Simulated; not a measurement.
# Structure of BeSe

BeSe, cubic, space group F4̄3m (No. 216); a = 5.081 Å. This is the relaxed structure, by LDA.

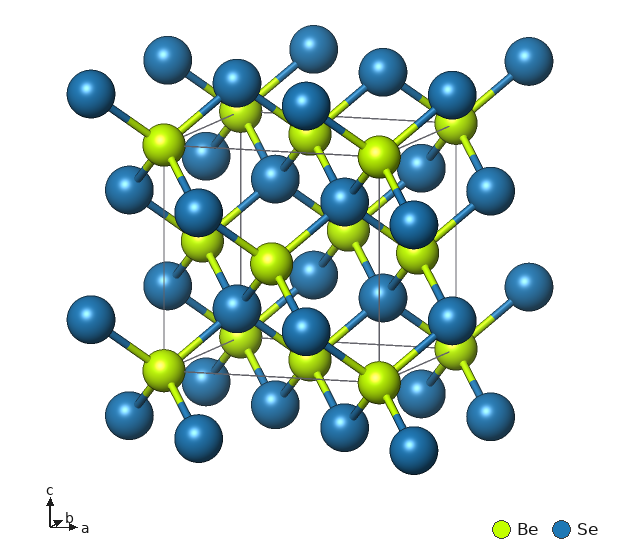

Thin lines mark the conventional cell. Atoms beyond the cell are drawn where they complete the neighbours of those inside.

## Questions

1. How many Se atoms surround each Be, and how are they arranged?
2. And seen from Se: to which atoms is it bound?
3. Which formula do these two numbers give?

## Answers

1. Four Se, at the corners of a regular tetrahedron, 2.20 Å away.
2. To four Be.
3. Each Be has 4 bonds to Se and each Se has 4 to Be, so there is 4/4 = 1 Se for each Be: BeSe.

Measured cost: 1.9 s on 4 threads of Arm Neoverse V2, shared host (cell relaxation, LDA, BeSe, 2 atoms, k-mesh 10×10×10, cutoff 420 eV).
